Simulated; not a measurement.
# Run report: CoGe, geometry relaxation (part 1 of 3)

- system: CoGe (16 atoms in the cell)
- method: DFT r2SCAN, scalar-relativistic, plane waves, PAW, spin-polarised

The structure derives from a Materials Project entry. It belongs to a series of runs on one base structure; here: 0 of 8 Co sites taken by Sn, cell and atoms relaxed.

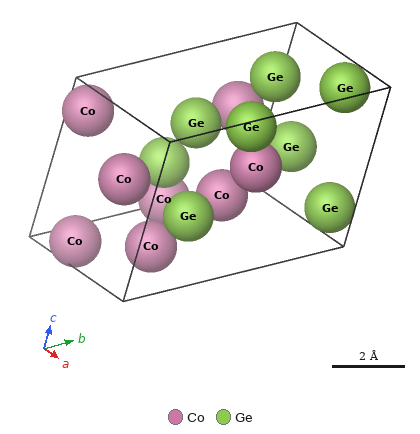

Fig. 1: The starting structure (spheres-only view of the cell of the calculation, seen slightly off an axis). An atom can appear more than once, as a periodic image.

## Key numbers

```csv
quantity,value
outcome,converged
space group (tolerance 0.01 Å),P2₁3 (198)
electrons treated,248
free energy,−75476.0200 eV
Fermi energy,17.707 eV
gap on the k-point mesh,none (metallic)
net moment of the cell,0.00 μB
integrated absolute moment,0.00 μB
pressure,−0.02 GPa
final volume,192.15 Å³
largest force (length of the vector) at the end,0.001 eV/Å
final cell,"a = 6.477 Å, b = 6.477 Å, c = 6.477 Å, α = 60.00°, β = 60.00°, γ = 60.00°"
hardware,"2 threads of Intel Xeon (Granite Rapids), 32 GiB of memory available, shared host"
wall time,6 min (CPU time 12 min)
peak memory,1.8 GiB
```

The electronic state found may not be the lowest one. Warnings of the run: some starting moments were not kept.

## Input
```yaml
crystal:
  lattice:
    - [-4.5800378014, 4.5800378014, 0.0]
    - [0.0, 4.5800378014, -4.5800378014]
    - [-4.5800378014, 0.0, -4.5800378014]
  atoms:
    - { symbol: Co, position: [0.5681985454, 0.5681985454, 0.2954043639], spin: 3.0 }
    - { symbol: Co, position: [0.0681985454, 0.0681985454, 0.7954043639], spin: 3.0 }
    - { symbol: Co, position: [0.0681985454, 0.7954043639, 0.5681985454], spin: 3.0 }
    - { symbol: Co, position: [0.5681985454, 0.2954043639, 0.0681985454], spin: 3.0 }
    - { symbol: Co, position: [0.7954043639, 0.5681985454, 0.5681985454], spin: 3.0 }
    - { symbol: Co, position: [0.2954043639, 0.0681985454, 0.0681985454], spin: 3.0 }
    - { symbol: Co, position: [0.5681985454, 0.0681985454, 0.5681985454], spin: 3.0 }
    - { symbol: Co, position: [0.0681985454, 0.5681985454, 0.0681985454], spin: 3.0 }
    - { symbol: Ge, position: [0.9197928919, 0.9197928919, 0.2406213242] }
    - { symbol: Ge, position: [0.4197928919, 0.4197928919, 0.7406213242] }
    - { symbol: Ge, position: [0.4197928919, 0.7406213242, 0.9197928919] }
    - { symbol: Ge, position: [0.9197928919, 0.2406213242, 0.4197928919] }
    - { symbol: Ge, position: [0.7406213242, 0.9197928919, 0.9197928919] }
    - { symbol: Ge, position: [0.2406213242, 0.4197928919, 0.4197928919] }
    - { symbol: Ge, position: [0.9197928919, 0.4197928919, 0.9197928919] }
    - { symbol: Ge, position: [0.4197928919, 0.9197928919, 0.4197928919] }
basis:
  ecutwfc: 500
kpoints:
  mp_grid: { grid: [6, 6, 6] }
hamiltonian:
  xc: r2scan
scf:
  occupations: { method: gaussian, width: 0.1 }
output:
  forces: true
  stress: true
  eigenvalues: true
  populations: true
magnetization:
  spin_polarized: true
relax:
  adjacent_minimum: "off"
  f_tol: 0.015
  max_steps: 60
  cell: { stress_tol: 0.15 }
```

Launched with:
```bash
dft run input.yaml --threads 2 --pin off --max-ram 5120MiB --backend cpu --events-out ev --progress --plain --runs-dir out
```

## What the program printed
```
Engine: dft, x86_64-unknown-linux-gnu
Pseudopotentials: kind: paw
Pseudopotential: Co, paw, valence charge 17, recommended cutoff 500 eV (meta_gga), Co.paw
Pseudopotential: Ge, paw, valence charge 14, recommended cutoff 500 eV (meta_gga), Ge.paw
Functional definition: r2SCAN
  parameter k0 = 0.174
  parameter k1 = 0.065
  parameter a1 = 4.9479
  exchange = r2scan_x(k0 = k0, k1 = k1, a1 = a1)
  correlation = r2scan_c
Crystal: 16 atoms, lattice volume = 192.149 Å³
Basis set: ecut = 500 eV, 4909 PW (Γ), exchange–correlation on 192×192×192 points (64 copies of the dense FFT grid, shifted against one another)
Bands: 164, of which v1, the nominal top of the filled ones, is band 124 counted from 1 (123 counted from 0)
Symmetry: 24 space group operations
Space group: P213 (ITA 198), of the structure as read, at distance tolerance 5.8e-5 Å
Magnetic group: BNS 198.9 (UNI 1511), of the structure as read, at distance tolerance 5.8e-5 Å
k-points: 18 of 216 (time reversal used)
Non-local potential: Co, projectors of the file, l = 0: 3, l = 1: 2, l = 2: 3, l = 3: 1
Non-local potential: Ge, projectors of the file, l = 0: 2, l = 1: 2, l = 2: 3, l = 3: 1
PAW form: soft (Blöchl's): semilocal exchange-correlation on the pseudo side does not see the compensation charge
PAW frozen core: Co, regenerated for the run's functional (the file was generated under x = pbe(κ = 0.804, μ = 0.2195149727645171), c = pbe(β = 0.06672455060314922))
PAW frozen core: Ge, regenerated for the run's functional (the file was generated under x = pbe(κ = 0.804, μ = 0.2195149727645171), c = pbe(β = 0.06672455060314922))
PAW one-centre angular grid: Co, 590 points (default); XC on 160 Gauss nodes
PAW one-centre angular grid: Ge, 590 points (default); XC on 160 Gauss nodes
Initial density: superposition of atomic densities (chi_scale 0.1, normalization cell)
Starting moments: Σ|m| = 24 μB on 8 of 16 sites
Initial wavefunctions: pseudopotential atomic-orbital guess
Functional: x = r2scan, c = r2scan; τ floored in thin density (d = 2e-4 eV/Å³)
iter 1 solved again at ethr=2.01e-3 eV; its pass at ethr=3.10e-3 eV (dr2=4.98e0 eV) is discarded
SCF iter   1: F=—  HF=-75456.558176 eV  |F-HF|=—  |Δ(HF+E_count)|=         —  Δρ=7.55e-2 (↑7.55e-2 ↓3.24e-2)  dr2=5.57e0  dr2_τ=1.68e-1  dr2_m=3.84e0  M=15.968 μB ∫|m|=19.120 μB  β_m=0.90  ethr=2.01e-3  ⟨swp⟩=2.5  Hψ=29921  notcnv=0
Mixer restart at iter 1: flushing history
preconditioner: auto → Kerker (q_TF=auto, 2.847 Å⁻¹)  [metal: Δε(μ)=0.005 eV  Ē_g=19.502 eV  σ=0.100 eV  W_gap=0.03  n_scr=64 (ndim 8)  ℏωp=36.3 eV  f_vac=0.000  D(μ)=15.04/eV (n_scr^D=168)]
spin=Collinear: Kerker preconditioning applied to the charge; magnetization (m = ρ↑ − ρ↓) channel mixes plain (no charge-response kernel on spin).
SCF iter   2: F=—  HF=-75457.421247 eV  |F-HF|=—  |Δ(HF+E_count)|=   8.63e-1  Δρ=3.14e-2 (↑1.84e-2 ↓3.14e-2)  dr2=1.33e0  dr2_τ=3.79e-2  dr2_m=7.50e-1  M=13.745 μB ∫|m|=18.056 μB  β_m=1.00  ethr=2.01e-3  ⟨swp⟩=3.2  Hψ=9811  notcnv=0  defer=443  κ⁻¹=1.0e0(r=1)
SCF iter   3: F=—  HF=-75462.007317 eV  |F-HF|=—  |Δ(HF+E_count)|=    4.59e0  Δρ=3.21e-2 (↑1.32e-2 ↓3.21e-2)  dr2=2.00e0  dr2_τ=1.71e-2  dr2_m=5.64e-1  M=12.190 μB ∫|m|=16.984 μB  β_m=1.00  ethr=5.35e-4  ⟨swp⟩=2.4  Hψ=8494  notcnv=0  defer=917  κ⁻¹=1.2e-2(r=2)
SCF iter   4: F=—  HF=-75462.247151 eV  |F-HF|=—  |Δ(HF+E_count)|=   2.40e-1  Δρ=3.19e-2 (↑1.31e-2 ↓3.19e-2)  dr2=2.00e0  dr2_τ=1.61e-2  dr2_m=5.57e-1  M=12.119 μB ∫|m|=16.921 μB  β_m=1.00  ethr=5.35e-4  ⟨swp⟩=1.0  Hψ=5929  notcnv=0  defer=917  κ⁻¹=1.4e-5(r=3)
SCF iter   5: F=—  HF=-75469.693036 eV  |F-HF|=—  |Δ(HF+E_count)|=    7.45e0  Δρ=2.32e-2 (↑1.08e-2 ↓2.32e-2)  dr2=1.52e0  dr2_τ=6.82e-3  dr2_m=3.04e-1  M=9.577 μB ∫|m|=14.385 μB  β_m=1.00  ethr=5.35e-4  ⟨swp⟩=2.2  Hψ=9468  notcnv=0  defer=917  κ⁻¹=6.7e-6(r=4)
SCF iter   6: F=—  HF=-75475.295036 eV  |F-HF|=—  |Δ(HF+E_count)|=    5.60e0  Δρ=1.67e-2 (↑6.18e-3 ↓1.67e-2)  dr2=2.10e-1  dr2_τ=8.15e-3  dr2_m=1.96e-1  M=7.926 μB ∫|m|=10.400 μB  β_m=1.00  ethr=5.35e-4  ⟨swp⟩=2.6  Hψ=10996  notcnv=0  defer=922  κ⁻¹=4.9e-6(r=5)
SCF iter   7: F=—  HF=-75474.878169 eV  |F-HF|=—  |Δ(HF+E_count)|=         —  Δρ=2.73e-2 (↑2.73e-2 ↓1.54e-2)  dr2=3.17e-1  dr2_τ=8.02e-3  dr2_m=7.49e-1  M=7.848 μB ∫|m|=10.050 μB  β_m=1.00  ethr=8.46e-5  ⟨swp⟩=2.0  Hψ=10031  notcnv=0  defer=922
Mixer restart at iter 7: flushing history
SCF iter   8: F=—  HF=-75475.684683 eV  |F-HF|=—  |Δ(HF+E_count)|=   8.07e-1  Δρ=2.21e-2 (↑6.67e-3 ↓2.21e-2)  dr2=1.18e0  dr2_τ=2.47e-3  dr2_m=1.12e-1  M=7.462 μB ∫|m|=9.387 μB  β_m=1.00  ethr=2.02e-5  ⟨swp⟩=2.1  Hψ=11088  notcnv=0  defer=922
SCF iter   9: F=—  HF=-75475.676516 eV  |F-HF|=—  |Δ(HF+E_count)|=   8.17e-3  Δρ=9.24e-3 (↑2.67e-3 ↓9.24e-3)  dr2=2.75e-1  dr2_τ=5.59e-3  dr2_m=3.57e-2  M=7.220 μB ∫|m|=9.044 μB  β_m=1.00  ethr=2.02e-5  ⟨swp⟩=2.0  Hψ=11136  notcnv=0  defer=922  κ⁻¹=1.0e0(r=1)
SCF iter  10: F=—  HF=-75475.894389 eV  |F-HF|=—  |Δ(HF+E_count)|=         —  Δρ=1.86e-2 (↑1.86e-2 ↓1.73e-2)  dr2=9.05e-2  dr2_τ=5.38e-3  dr2_m=5.35e-1  M=5.712 μB ∫|m|=7.505 μB  β_m=1.00  ethr=2.02e-5  ⟨swp⟩=2.0  Hψ=10109  notcnv=0  defer=922
Mixer restart at iter 10: flushing history
SCF iter  11: F=—  HF=-75475.797227 eV  |F-HF|=—  |Δ(HF+E_count)|=   9.72e-2  Δρ=1.29e-2 (↑1.77e-3 ↓1.29e-2)  dr2=2.77e-1  dr2_τ=7.53e-4  dr2_m=7.78e-2  M=5.335 μB ∫|m|=6.983 μB  β_m=1.00  ethr=2.02e-5  ⟨swp⟩=2.0  Hψ=10767  notcnv=0  defer=922
SCF iter  12: F=—  HF=-75475.774117 eV  |F-HF|=—  |Δ(HF+E_count)|=   2.31e-2  Δρ=4.30e-3 (↑2.15e-3 ↓4.30e-3)  dr2=5.88e-2  dr2_τ=9.45e-4  dr2_m=1.20e-2  M=5.201 μB ∫|m|=6.771 μB  β_m=1.00  ethr=2.02e-5  ⟨swp⟩=2.0  Hψ=11167  notcnv=0  defer=922  κ⁻¹=1.0e0(r=1)
SCF iter  13: F=—  HF=-75475.771850 eV  |F-HF|=—  |Δ(HF+E_count)|=   2.27e-3  Δρ=1.87e-3 (↑1.87e-3 ↓1.79e-3)  dr2=2.21e-2  dr2_τ=2.73e-4  dr2_m=1.70e-3  M=5.067 μB ∫|m|=6.572 μB  β_m=1.00  ethr=2.02e-5  ⟨swp⟩=1.5  Hψ=6643  notcnv=0  defer=922  κ⁻¹=2.0e-2(r=2)
SCF iter  14: F=—  HF=-75475.777007 eV  |F-HF|=—  |Δ(HF+E_count)|=   5.16e-3  Δρ=1.42e-3 (↑1.42e-3 ↓1.02e-3)  dr2=7.35e-3  dr2_τ=1.16e-4  dr2_m=5.29e-4  M=4.914 μB ∫|m|=6.358 μB  β_m=1.00  ethr=8.91e-6  ⟨swp⟩=2.0  Hψ=7422  notcnv=0  defer=922  κ⁻¹=1.0e-2(r=3)
SCF iter  15: F=—  HF=-75475.784572 eV  |F-HF|=—  |Δ(HF+E_count)|=   7.56e-3  Δρ=8.83e-4 (↑8.83e-4 ↓3.48e-4)  dr2=1.84e-3  dr2_τ=7.86e-6  dr2_m=2.15e-4  M=4.684 μB ∫|m|=6.054 μB  β_m=1.00  ethr=2.96e-6  ⟨swp⟩=2.0  Hψ=10514  notcnv=0  defer=922  κ⁻¹=3.0e-5(r=4)
SCF iter  16: F=—  HF=-75475.784756 eV  |F-HF|=—  |Δ(HF+E_count)|=   1.85e-4  Δρ=4.26e-4 (↑4.26e-4 ↓2.55e-4)  dr2=4.16e-4  dr2_τ=7.04e-6  dr2_m=7.05e-5  M=4.678 μB ∫|m|=6.053 μB  β_m=1.00  ethr=7.44e-7  ⟨swp⟩=2.1  Hψ=8101  notcnv=0  defer=922  κ⁻¹=2.9e-5(r=5)
SCF iter  17: F=—  HF=-75475.784875 eV  |F-HF|=—  |Δ(HF+E_count)|=   1.19e-4  Δρ=4.51e-4 (↑1.37e-4 ↓4.51e-4)  dr2=1.72e-4  dr2_τ=2.91e-6  dr2_m=9.71e-5  M=4.635 μB ∫|m|=6.000 μB  β_m=1.00  ethr=1.68e-7  ⟨swp⟩=2.0  Hψ=10381  notcnv=0  defer=922  κ⁻¹=2.9e-5(r=6)
SCF iter  18: F=—  HF=-75475.785276 eV  |F-HF|=—  |Δ(HF+E_count)|=   4.00e-4  Δρ=4.40e-4 (↑9.46e-5 ↓4.40e-4)  dr2=1.84e-4  dr2_τ=1.89e-6  dr2_m=9.59e-5  M=4.587 μB ∫|m|=5.940 μB  β_m=1.00  ethr=6.92e-8  ⟨swp⟩=2.0  Hψ=7814  notcnv=0  defer=922  κ⁻¹=2.5e-5(r=7)
SCF iter  19: F=—  HF=-75475.785588 eV  |F-HF|=—  |Δ(HF+E_count)|=   3.12e-4  Δρ=3.37e-4 (↑9.51e-5 ↓3.37e-4)  dr2=8.87e-5  dr2_τ=8.21e-7  dr2_m=7.30e-5  M=4.535 μB ∫|m|=5.877 μB  β_m=1.00  ethr=6.92e-8  ⟨swp⟩=2.0  Hψ=10369  notcnv=0  defer=922  κ⁻¹=1.7e-6(r=8)
SCF iter  20: F=—  HF=-75475.785687 eV  |F-HF|=—  |Δ(HF+E_count)|=   9.85e-5  Δρ=2.77e-4 (↑1.09e-4 ↓2.77e-4)  dr2=4.33e-5  dr2_τ=6.25e-7  dr2_m=5.91e-5  M=4.505 μB ∫|m|=5.842 μB  β_m=1.00  ethr=3.57e-8  ⟨swp⟩=2.0  Hψ=7238  notcnv=0  defer=922  κ⁻¹=1.6e-6(r=8)
SCF iter  21: F=—  HF=-75475.785878 eV  |F-HF|=—  |Δ(HF+E_count)|=   1.91e-4  Δρ=2.83e-4 (↑1.75e-4 ↓2.83e-4)  dr2=1.97e-5  dr2_τ=6.15e-7  dr2_m=8.72e-5  M=4.440 μB ∫|m|=5.766 μB  β_m=1.00  ethr=1.75e-8  ⟨swp⟩=2.0  Hψ=10425  notcnv=0  defer=922  κ⁻¹=4.2e-6(r=8)
SCF iter  22: F=—  HF=-75475.785867 eV  |F-HF|=—  |Δ(HF+E_count)|=   1.13e-5  Δρ=2.76e-4 (↑1.74e-4 ↓2.76e-4)  dr2=1.82e-5  dr2_τ=5.91e-7  dr2_m=8.40e-5  M=4.444 μB ∫|m|=5.771 μB  β_m=1.00  ethr=7.95e-9  ⟨swp⟩=1.0  Hψ=5904  notcnv=0  defer=922  κ⁻¹=4.6e-3(r=7)
SCF iter  23: F=—  HF=-75475.791502 eV  |F-HF|=—  |Δ(HF+E_count)|=   5.64e-3  Δρ=3.03e-3 (↑2.83e-3 ↓3.03e-3)  dr2=1.96e-4  dr2_τ=1.49e-4  dr2_m=1.50e-2  M=3.753 μB ∫|m|=5.027 μB  β_m=1.00  ethr=7.33e-9  ⟨swp⟩=3.6  Hψ=14965  notcnv=0  defer=922
Mixer restart at iter 23: flushing history
SCF iter  24: F=—  HF=-75475.795275 eV  |F-HF|=—  |Δ(HF+E_count)|=   3.77e-3  Δρ=3.29e-3 (↑2.95e-3 ↓3.29e-3)  dr2=5.95e-4  dr2_τ=1.92e-4  dr2_m=1.69e-2  M=3.520 μB ∫|m|=4.791 μB  β_m=1.00  ethr=7.33e-9  ⟨swp⟩=3.0  Hψ=14727  notcnv=0  defer=922
SCF iter  25: F=—  HF=-75475.777064 eV  |F-HF|=—  |Δ(HF+E_count)|=   1.82e-2  Δρ=1.06e-3 (↑6.40e-4 ↓1.06e-3)  dr2=1.45e-3  dr2_τ=3.16e-4  dr2_m=4.28e-4  M=3.355 μB ∫|m|=4.657 μB  β_m=1.00  ethr=7.33e-9  ⟨swp⟩=3.5  Hψ=14977  notcnv=0  defer=922
Mixer restart at iter 25: flushing history
SCF iter  26: F=—  HF=-75475.797672 eV  |F-HF|=—  |Δ(HF+E_count)|=   2.06e-2  Δρ=3.65e-3 (↑2.97e-3 ↓3.65e-3)  dr2=2.26e-3  dr2_τ=1.40e-4  dr2_m=1.83e-2  M=3.137 μB ∫|m|=4.403 μB  β_m=1.00  ethr=7.33e-9  ⟨swp⟩=3.0  Hψ=13937  notcnv=0  defer=922
SCF iter  27: F=—  HF=-75475.821808 eV  |F-HF|=—  |Δ(HF+E_count)|=   2.41e-2  Δρ=9.19e-3 (↑8.32e-3 ↓9.19e-3)  dr2=3.51e-3  dr2_τ=1.05e-3  dr2_m=1.34e-1  M=2.772 μB ∫|m|=3.953 μB  β_m=1.00  ethr=7.33e-9  ⟨swp⟩=3.4  Hψ=15204  notcnv=0  defer=922  κ⁻¹=1.0e0(r=1)
SCF iter  28: F=—  HF=-75475.823695 eV  |F-HF|=—  |Δ(HF+E_count)|=   1.89e-3  Δρ=7.36e-3 (↑6.36e-3 ↓7.36e-3)  dr2=3.95e-3  dr2_τ=6.92e-4  dr2_m=8.16e-2  M=2.701 μB ∫|m|=3.911 μB  β_m=1.00  ethr=7.33e-9  ⟨swp⟩=3.0  Hψ=12579  notcnv=0  defer=922
Mixer restart at iter 28: flushing history
SCF iter  29: F=—  HF=-75475.836579 eV  |F-HF|=—  |Δ(HF+E_count)|=   1.29e-2  Δρ=6.50e-3 (↑5.65e-3 ↓6.50e-3)  dr2=4.68e-3  dr2_τ=7.01e-4  dr2_m=6.28e-2  M=2.283 μB ∫|m|=3.451 μB  β_m=1.00  ethr=7.33e-9  ⟨swp⟩=3.4  Hψ=14965  notcnv=0  defer=922
SCF iter  30: F=-75475.912308 eV  HF=-75475.917450 eV  |F-HF|=5.14e-3  |Δ(HF+E_count)|=   8.09e-2  Δρ=1.36e-2 (↑1.22e-2 ↓1.36e-2)  dr2=8.12e-3  dr2_τ=1.56e-3  dr2_m=2.90e-1  M=1.345 μB ∫|m|=2.252 μB  β_m=1.00  ethr=7.33e-9  ⟨swp⟩=4.2  Hψ=16486  notcnv=0  defer=922  κ⁻¹=1.0e0(r=1)
SCF iter  31: F=-75475.982534 eV  HF=-75475.979133 eV  |F-HF|=3.40e-3  |Δ(HF+E_count)|=   6.17e-2  Δρ=1.57e-2 (↑1.37e-2 ↓1.57e-2)  dr2=9.25e-3  dr2_τ=6.65e-3  dr2_m=3.81e-1  M=0.569 μB ∫|m|=0.996 μB  β_m=0.41  ethr=7.33e-9  ⟨swp⟩=4.6  Hψ=17760  notcnv=0  defer=922
Mixer restart at iter 31: flushing history
SCF iter  32: F=-75475.999018 eV  HF=-75475.999000 eV  |F-HF|=1.78e-5  |Δ(HF+E_count)|=   1.99e-2  Δρ=1.11e-2 (↑1.09e-2 ↓1.11e-2)  dr2=2.55e-3  dr2_τ=7.34e-3  dr2_m=2.12e-1  M=0.425 μB ∫|m|=0.803 μB  β_m=0.48  ethr=7.33e-9  ⟨swp⟩=3.0  Hψ=14155  notcnv=0  defer=918  κ⁻¹=1.0e0(r=1)
SCF iter  33: F=-75476.011608 eV  HF=-75476.008782 eV  |F-HF|=2.83e-3  |Δ(HF+E_count)|=   9.78e-3  Δρ=3.57e-3 (↑3.57e-3 ↓3.24e-3)  dr2=9.56e-4  dr2_τ=1.02e-3  dr2_m=1.97e-2  M=0.257 μB ∫|m|=0.547 μB  β_m=0.30  ethr=7.33e-9  ⟨swp⟩=3.5  Hψ=15057  notcnv=0  defer=918  κ⁻¹=1.8e-1(r=2)
SCF iter  34: F=-75476.015996 eV  HF=-75476.011836 eV  |F-HF|=4.16e-3  |Δ(HF+E_count)|=   3.05e-3  Δρ=9.43e-4 (↑9.43e-4 ↓8.82e-4)  dr2=3.67e-4  dr2_τ=2.37e-5  dr2_m=1.22e-3  M=0.176 μB ∫|m|=0.397 μB  β_m=0.30  ethr=7.33e-9  ⟨swp⟩=3.1  Hψ=12090  notcnv=0  defer=918  κ⁻¹=1.3e-3(r=3)
SCF iter  35: F=-75476.018408 eV  HF=-75476.017274 eV  |F-HF|=1.13e-3  |Δ(HF+E_count)|=   5.44e-3  Δρ=6.87e-4 (↑6.87e-4 ↓6.86e-4)  dr2=6.26e-5  dr2_τ=9.82e-6  dr2_m=7.99e-4  M=0.114 μB ∫|m|=0.261 μB  β_m=0.30  ethr=7.33e-9  ⟨swp⟩=3.1  Hψ=13149  notcnv=0  defer=918  κ⁻¹=4.1e-4(r=4)
SCF iter  36: F=-75476.019781 eV  HF=-75476.019314 eV  |F-HF|=4.67e-4  |Δ(HF+E_count)|=   2.04e-3  Δρ=3.81e-4 (↑3.81e-4 ↓3.05e-4)  dr2=5.03e-5  dr2_τ=4.72e-6  dr2_m=1.68e-4  M=0.024 μB ∫|m|=0.072 μB  β_m=0.30  ethr=7.33e-9  ⟨swp⟩=3.1  Hψ=13384  notcnv=0  defer=918  κ⁻¹=4.7e-5(r=5)
```
